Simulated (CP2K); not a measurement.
# C8H16O2 (isobutyl isobutyrate), step by step

We compute a structure relaxation (singlet C8H16O2, MNDOD), then energy and forces (doublet [C8H16O2]+, MNDOD), then a structure relaxation (doublet [C8H16O2]+, MNDOD) of C8H16O2. 

Program for the calculation: CP2K 2026.2.

2 further runs of the same task are left out: 1 that didn't finish, 1 set aside as unsound or not needed.

**Experimental background.**

From CRC Handbook of Chemistry and Physics, for the gas at 298.15 K: heat of formation -129.8 kcal/mol.

The results are compared with them further down.

**1. Starting point**

C8H16O2: 26 atoms, total charge 0, spin state singlet. As SMILES, `CC(C)COC(=O)C(C)C`. Geometry: relaxed at GFN2-xTB. This is one conformer, not always the lowest. The run starts from this shape.

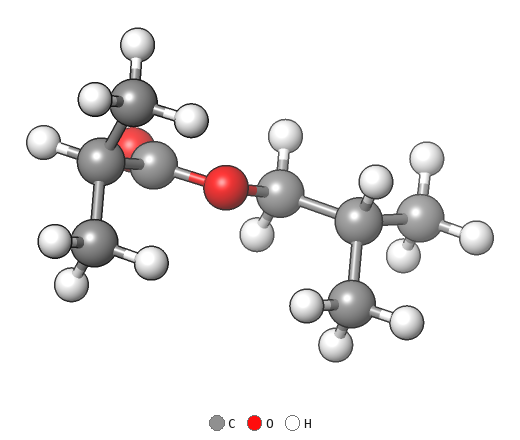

The structure, seen from a chosen angle (carbon grey, oxygen red, hydrogen white).

**2. A structure relaxation at MNDOD (run 1)**

File molecule.pdb:

```
HETATM    1 C    MOL A   1      -0.833  -1.668  -1.727  1.00  0.00           C
HETATM    2 C    MOL A   1      -0.099  -0.382  -2.099  1.00  0.00           C
HETATM    3 C    MOL A   1      -0.469   0.070  -3.508  1.00  0.00           C
HETATM    4 C    MOL A   1      -0.427   0.725  -1.100  1.00  0.00           C
HETATM    5 O    MOL A   1       0.077   0.357   0.183  1.00  0.00           O
HETATM    6 C    MOL A   1      -0.151   1.215   1.177  1.00  0.00           C
HETATM    7 O    MOL A   1      -0.740   2.256   1.036  1.00  0.00           O
HETATM    8 C    MOL A   1       0.415   0.716   2.495  1.00  0.00           C
HETATM    9 C    MOL A   1       1.929   0.538   2.378  1.00  0.00           C
HETATM   10 C    MOL A   1      -0.265  -0.597   2.883  1.00  0.00           C
HETATM   11 H    MOL A   1      -0.579  -1.966  -0.713  1.00  0.00           H
HETATM   12 H    MOL A   1      -1.910  -1.519  -1.786  1.00  0.00           H
HETATM   13 H    MOL A   1      -0.558  -2.472  -2.405  1.00  0.00           H
HETATM   14 H    MOL A   1       0.979  -0.566  -2.051  1.00  0.00           H
HETATM   15 H    MOL A   1      -1.533   0.287  -3.569  1.00  0.00           H
HETATM   16 H    MOL A   1       0.081   0.965  -3.786  1.00  0.00           H
HETATM   17 H    MOL A   1      -0.237  -0.713  -4.226  1.00  0.00           H
HETATM   18 H    MOL A   1       0.029   1.675  -1.398  1.00  0.00           H
HETATM   19 H    MOL A   1      -1.510   0.880  -1.025  1.00  0.00           H
HETATM   20 H    MOL A   1       0.191   1.481   3.245  1.00  0.00           H
HETATM   21 H    MOL A   1       2.406   1.479   2.111  1.00  0.00           H
HETATM   22 H    MOL A   1       2.161  -0.200   1.615  1.00  0.00           H
HETATM   23 H    MOL A   1       2.337   0.201   3.328  1.00  0.00           H
HETATM   24 H    MOL A   1      -1.342  -0.463   2.960  1.00  0.00           H
HETATM   25 H    MOL A   1       0.110  -0.940   3.844  1.00  0.00           H
HETATM   26 H    MOL A   1      -0.060  -1.359   2.136  1.00  0.00           H
END
```

File calc.inp:

```
&GLOBAL
  PROJECT_NAME calc
  RUN_TYPE GEO_OPT
  PRINT_LEVEL LOW
&END GLOBAL

&FORCE_EVAL
  METHOD QS
  &DFT
    &QS
      METHOD MNDOD
      EPS_DEFAULT 1.0E-10
      &SE
        &COULOMB
          CUTOFF [angstrom] 50
          RC_RANGE [angstrom] 0
        &END COULOMB
        &EXCHANGE
          CUTOFF [angstrom] 50
          RC_RANGE [angstrom] 0
        &END EXCHANGE
      &END SE
    &END QS
    &POISSON
      PERIODIC NONE
      POISSON_SOLVER ANALYTIC
    &END POISSON
    &SCF
      SCF_GUESS ATOMIC
      EPS_SCF 1.0E-07
      MAX_SCF 80
      &DIAGONALIZATION
        ALGORITHM STANDARD
      &END DIAGONALIZATION
      &MIXING
        METHOD DIRECT_P_MIXING
        ALPHA 0.4
      &END MIXING
    &END SCF
    &PRINT
      &MOMENTS
        PERIODIC F
        REFERENCE COM
        MAX_MOMENT 1
      &END MOMENTS
      &MULLIKEN OFF
      &END MULLIKEN
      &HIRSHFELD OFF
      &END HIRSHFELD
    &END PRINT
  &END DFT
  &SUBSYS
    &CELL
      ABC 16.3 16.7 20.1
      PERIODIC NONE
    &END CELL
    &TOPOLOGY
      COORD_FILE_NAME molecule.pdb
      COORD_FILE_FORMAT PDB
      CONN_FILE_FORMAT OFF
      &CENTER_COORDINATES
      &END CENTER_COORDINATES
    &END TOPOLOGY
  &END SUBSYS
&END FORCE_EVAL

&MOTION
  &GEO_OPT
    OPTIMIZER BFGS
    MAX_ITER 100
    MAX_FORCE 4.5E-04
    RMS_FORCE 3.0E-04
  &END GEO_OPT
  &PRINT
    &TRAJECTORY
      &EACH
        GEO_OPT 1
      &END EACH
    &END TRAJECTORY
    &FORCES ON
      &EACH
        GEO_OPT 1
      &END EACH
    &END FORCES
    &RESTART OFF
    &END RESTART
    &RESTART_HISTORY OFF
    &END RESTART_HISTORY
  &END PRINT
&END MOTION
```

The run is started by

```bash
OMP_NUM_THREADS=1 cp2k.psmp calc.inp > calc.out
```

The log of the run:

```text
CP2K| version string:                                       CP2K version 2026.2
 CP2K| Input file name                                                  calc.inp

 GLOBAL| Basis set file name                                           BASIS_SET
 GLOBAL| Potential file name                                           POTENTIAL
 GLOBAL| Coordinate file name                                       molecule.pdb
 GLOBAL| Method name                                                        CP2K
 GLOBAL| Project name                                                       calc
 GLOBAL| Run type                                                        GEO_OPT
 GLOBAL| FFT library                                                       FFTW3
 GLOBAL| Diagonalization library                                       ScaLAPACK
 GLOBAL| Global print level                                                  LOW
 GLOBAL| Total number of message passing processes                             1
 GLOBAL| Number of threads for this process                                    1
 GLOBAL| CPU model name                                                  UNKNOWN

                                   2008 - 2015

 SEMIEMPIRICAL|                             Coulomb Integral cutoff/taper values
 SEMIEMPIRICAL| Cutoff [a.u.]                                             94.486
 SEMIEMPIRICAL| Taper  [a.u.]                                             94.486
 SEMIEMPIRICAL| Range  [a.u.]                                              0.000

 SEMIEMPIRICAL|                            Exchange Integral cutoff/taper values
 SEMIEMPIRICAL| Cutoff [a.u.]                                             94.486
 SEMIEMPIRICAL| Taper  [a.u.]                                             94.486
 SEMIEMPIRICAL| Range  [a.u.]                                              0.000

 TOTAL NUMBERS AND MAXIMUM NUMBERS

  Total number of            - Atomic kinds:                                   3
                             - Atoms:                                         26
                             - Shell sets:                                    36
                             - Shells:                                        36
                             - Primitive Cartesian functions:                216
                             - Cartesian basis functions:                     56
                             - Spherical basis functions:                     56

  Maximum angular momentum of the orbital basis functions:                     1

 SCF PARAMETERS         Density guess:                                    ATOMIC
                        --------------------------------------------------------
                        max_scf:                                              80
                        max_scf_history:                                       0
                        max_diis:                                              4
                        --------------------------------------------------------
                        eps_scf:                                        1.00E-07
                        eps_scf_history:                                0.00E+00
                        eps_diis:                                       1.00E-01
                        eps_eigval:                                     1.00E-05
                        --------------------------------------------------------
                        level_shift [a.u.]:                             0.000000
                        --------------------------------------------------------
                        Mixing method:                           DIRECT_P_MIXING
                        --------------------------------------------------------
                        No outer SCF

 BFGS| Use rational function optimization for step estimation:                NO
 BFGS| Use model Hessian for initial guess:                                  YES
 BFGS| Restart Hessian:                                                       NO
 BFGS| Trust radius:                                                       0.472

 *******************************************************************************
 ***                     STARTING GEOMETRY OPTIMIZATION                      ***
 ***                                   BFGS                                  ***
 *******************************************************************************

 Extrapolation method: initial_guess

[... 51 lines left out ...]
 OPT| Total energy [hartree]                                      -69.6413696864
[... 74 lines left out ...]
 OPT| Convergence limit for RMS step size                           0.0015000000
[... 63 lines left out ...]
 SE_DIPOLE| Moment [Debye]         -0.92382289       1.74002002      -0.04295192
[... 66 lines left out ...]
  *** SCF run converged in    14 steps ***
[... 39 lines left out ...]
 OPT| Convergence limit for maximum gradient                        0.0004500000
[... 62 lines left out ...]
 OPT| Total energy [hartree]                                      -69.6630497391
[... 66 lines left out ...]
  Heat of formation [kcal/mol]:                              -110.67626222427758
[... 33 lines left out ...]
 OPT| Convergence limit for RMS gradient                            0.0003000000
[... 67 lines left out ...]
 OPT| Maximum step size is converged                                          NO
[... 58 lines left out ...]
 SE_DIPOLE| Moment [a.u.]          -0.33316827       0.71611777       0.05366165
[... 50 lines left out ...]
  Step     Update method      Time    Convergence         Total energy    Change
[... 52 lines left out ...]
 OPT| RMS step size is converged                                              NO
[... 61 lines left out ...]
 SE_DIPOLE| Derivative [a.u.]       0.00000000       0.00000000       0.00000000
[... 74 lines left out ...]
  Total energy [eV]:                                        -1895.65571172856539
[... 33 lines left out ...]
 OPT| Maximum gradient is converged                                           NO
[... 72 lines left out ...]
 OPT| Convergence limit for maximum step size                       0.0030000000
[... 58 lines left out ...]
 SE_DIPOLE| Dipole type                                             non-periodic
[... 32 lines left out ...]
 OPT| RMS gradient is converged                                              YES
[... 72 lines left out ...]
 OPT| Convergence limit for RMS step size                           0.0015000000
[... 54 lines left out ...]
 SE_DIPOLE| Moment [Debye]         -0.86720100       1.79771118       0.11146246
[... 64 lines left out ...]
  *** SCF run converged in    12 steps ***
[... 39 lines left out ...]
 OPT| Convergence limit for maximum gradient                        0.0004500000
[... 57 lines left out ...]
 OPT| Total energy [hartree]                                      -69.6641662187
[... 68 lines left out ...]
  Heat of formation [kcal/mol]:                              -111.09511053259298
[... 33 lines left out ...]
 OPT| Convergence limit for RMS gradient                            0.0003000000
[... 69 lines left out ...]
 OPT| Maximum step size is converged                                          NO
[... 60 lines left out ...]
 SE_DIPOLE| Moment [a.u.]          -0.32594847       0.71136511       0.03182970
[... 50 lines left out ...]
  Step     Update method      Time    Convergence         Total energy    Change
[... 53 lines left out ...]
 OPT| RMS step size is converged                                              NO
[... 60 lines left out ...]
 SE_DIPOLE| Derivative [a.u.]       0.00000000       0.00000000       0.00000000
[... 72 lines left out ...]
  Total energy [eV]:                                        -1895.66072299584789
[... 33 lines left out ...]
 OPT| Maximum gradient is converged                                          YES
[... 71 lines left out ...]
 OPT| Convergence limit for maximum step size                       0.0030000000
[... 56 lines left out ...]
 SE_DIPOLE| Dipole type                                             non-periodic
[... 32 lines left out ...]
 OPT| RMS gradient is converged                                              YES
[... 3 lines left out ...]
 *******************************************************************************
 ***                    GEOMETRY OPTIMIZATION COMPLETED                      ***
 *******************************************************************************

 write_final_structure: Optimization converged, writing XYZ file gladly:
  calc-FINAL-1_24.xyz

 write_final_structure: Optimization converged, writing CIF file gladly:
  calc-FINAL-1_24.cif

 write_final_structure: Done!

                    Reevaluating energy at the minimum

 Extrapolation method: ASPC

 Number of electrons:                                                         60
 Number of occupied orbitals:                                                 30
 Number of molecular orbitals:                                                30

 Number of orbital functions:                                                 56
 Number of independent orbital functions:                                     56

 SCF WAVEFUNCTION OPTIMIZATION

  Step     Update method      Time    Convergence         Total energy    Change
  ------------------------------------------------------------------------------
     1 P_Mix/Diag. 0.40E+00    0.0     0.00043457       -69.6642549784 -6.97E+01
     2 P_Mix/Diag. 0.40E+00    0.0     0.00034184       -69.6642554879 -5.09E-07
     3 DIIS/Diag.  0.55E-04    0.0     0.00048379       -69.6642558927 -4.05E-07
     4 DIIS/Diag.  0.18E-04    0.0     0.00003958       -69.6642568817 -9.89E-07
     5 DIIS/Diag.  0.26E-04    0.0     0.00002872       -69.6642568760  5.73E-09
     6 DIIS/Diag.  0.21E-04    0.0     0.00010345       -69.6642568800 -4.03E-09
     7 DIIS/Diag.  0.13E-05    0.0     0.00000452       -69.6642568857 -5.67E-09
     8 DIIS/Diag.  0.61E-06    0.0     0.00000316       -69.6642568857 -1.33E-11
     9 DIIS/Diag.  0.15E-06    0.0     0.00000107       -69.6642568857 -3.87E-12
    10 DIIS/Diag.  0.68E-07    0.0     0.00000011       -69.6642568857 -9.66E-13
    11 DIIS/Diag.  0.56E-07    0.0     0.00000009       -69.6642568857 -3.41E-13

  *** SCF run converged in    11 steps ***

  Core-core repulsion energy [eV]:                           7636.27029108450370
  Core Hamiltonian energy [eV]:                             -2937.24099325758289
  Two-electron integral energy [eV]:                       -13189.38026605043160
  Electronic energy [eV]:                                   -9531.93112628279778

  Total energy [eV]:                                        -1895.66083519829454

  Atomic reference energy [eV]:                              1890.84135253139630
  Heat of formation [kcal/mol]:                              -111.13991937060814

 SE_DIPOLE| Dipole type                                             non-periodic
 SE_DIPOLE| Moment [a.u.]          -0.33425949       0.70572583       0.03224245
 SE_DIPOLE| Moment [Debye]         -0.84960280       1.79377597       0.08195214
 SE_DIPOLE| Derivative [a.u.]       0.00000000       0.00000000       0.00000000

 ENERGY| Total FORCE_EVAL ( QS ) energy [hartree]            -69.664256885691429

 MEMORY| Estimated peak process memory [MiB]                                 140

 -------------------------------------------------------------------------------
 -                                                                             -
 -                                T I M I N G                                  -
 -                                                                             -
 -------------------------------------------------------------------------------
 SUBROUTINE                       CALLS  ASD         SELF TIME        TOTAL TIME
                                MAXIMUM       AVERAGE  MAXIMUM  AVERAGE  MAXIMUM
 CP2K                                 1  1.0    0.002    0.002    0.942    0.942
 cp_geo_opt                           1  2.0    0.000    0.000    0.936    0.936
 geoopt_bfgs                          1  3.0    0.005    0.005    0.936    0.936
 cp_eval_at                          26  4.0    0.002    0.002    0.905    0.905
 qs_forces                           25  5.0    0.001    0.001    0.877    0.877
 qs_energies                         26  6.0    0.001    0.001    0.778    0.778
 scf_env_do_scf                      26  7.0    0.001    0.001    0.707    0.707
 scf_env_do_scf_inner_loop          356  8.0    0.013    0.013    0.706    0.706
 qs_scf_new_mos                     356  9.0    0.002    0.002    0.433    0.433
 rebuild_ks_matrix                  381  9.8    0.001    0.001    0.274    0.274
 build_se_fock_matrix               381 10.8    0.003    0.003    0.273    0.273
 qs_ks_update_qs_env                356  9.0    0.001    0.001    0.227    0.227
 calculate_dm_sparse                381 10.0    0.001    0.001    0.192    0.192
 cp_dbcsr_plus_fm_fm_t              381 11.0    0.002    0.002    0.191    0.191
 build_fock_matrix_coulomb          381 11.8    0.109    0.109    0.172    0.172
 -------------------------------------------------------------------------------

 -------------------------------------------------------------------------------
```

Run time: 1.1 s. Hardware: 1 thread of Arm Neoverse V2, shared host.

Steps, from the record of the run:

| step | energy from the first frame kept (eV) | largest force (eV/Å) |
| --- | --- | --- |
| 1 | 0.0000 | 0.8156 |
| 2 | -0.0934 | 0.8456 |
| 3 | -0.1498 | 0.5996 |
| 4 | -0.1750 | 0.4863 |
| 5 | -0.1877 | 0.1723 |
| 6 | -0.1933 | 0.1188 |
| 7 | -0.1975 | 0.2456 |
| 8 | -0.2004 | 0.1404 |
| 9 | -0.2018 | 0.0450 |
| 10 | -0.2027 | 0.0611 |
| 11 | -0.2034 | 0.0803 |
| 12 | -0.2040 | 0.0492 |
| 13 | -0.2042 | 0.0347 |
| 14 | -0.2045 | 0.0294 |
| 15 | -0.2048 | 0.0385 |
| 16 | -0.2054 | 0.0458 |
| 17 | -0.2059 | 0.0423 |
| 18 | -0.2064 | 0.0250 |
| 19 | -0.2068 | 0.0309 |
| 20 | -0.2071 | 0.0379 |
| 21 | -0.2075 | 0.0398 |
| 22 | -0.2077 | 0.0161 |
| 23 | -0.2078 | 0.0075 |
| 24 | -0.2078 | 0.0078 |
| 25 | -0.2078 | 0.0078 |

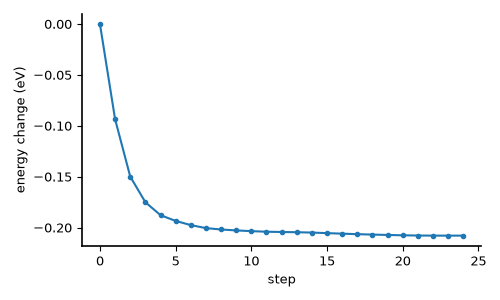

Energy along the run.

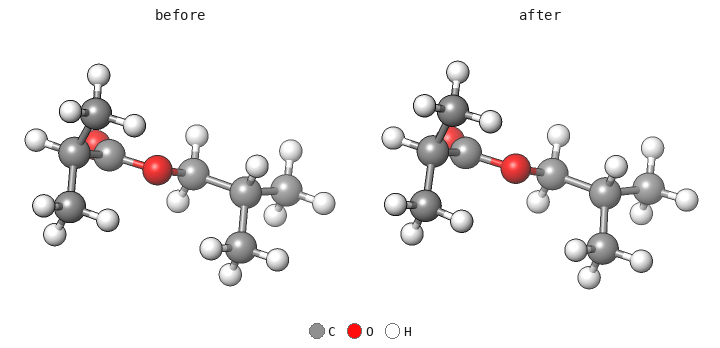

Before and after, at one scale.

After the run. Some bond lengths: C1–C2 1.542 Å, C2–C3 1.544 Å, C2–C4 1.563 Å, C4–O5 1.411 Å, O5–C6 1.361 Å, C6–O7 1.229 Å, C6–C8 1.543 Å, C8–C9 1.542 Å, C8–C10 1.542 Å, C1–H11 1.108 Å, C1–H12 1.109 Å, C1–H13 1.110 Å, C2–H14 1.120 Å, C3–H15 1.109 Å, C3–H16 1.109 Å, C3–H17 1.109 Å. Some angles: C1–C2–C3 111.8°, C1–C2–C4 113.6°, C3–C2–C4 110.3°, C2–C4–O5 109.7°, C4–O5–C6 124.9°, O5–C6–O7 120.0°, O5–C6–C8 115.1°, O7–C6–C8 124.9°, C6–C8–C9 112.3°, C6–C8–C10 112.3°.

[end of part 1 of 3]
